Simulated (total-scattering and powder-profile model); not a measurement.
# Lines and peaks in the powder pattern of CaMnO₃

CaMnO₃ (space group Pnma, No. 62), a = 5.399 Å, b = 7.571 Å and c = 5.333 Å (computed by DFT). The scan is simulated, not measured: kinematic lines for Mo Kα₁ and Kα₂ radiation, an instrument's peak width, crystallites of 200 nm, a background and counting noise; each point is the mean of three steps.

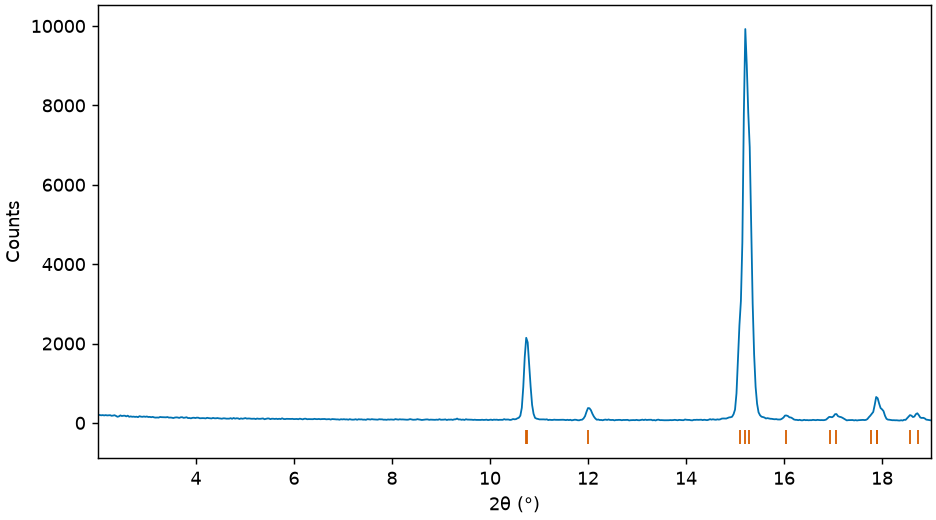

The ticks mark the lines that reach 0.4 % of the strongest. Of the eight that reach 3 % of the strongest, four form maxima of their own and four merge with neighbours. The highest peak, at 15.21°, is (121) with d = 2.680 Å. Kα₂ sets a second peak of half the height beside each line, 0.09° higher for (002) at 15.3°, where a line is 0.09° wide.
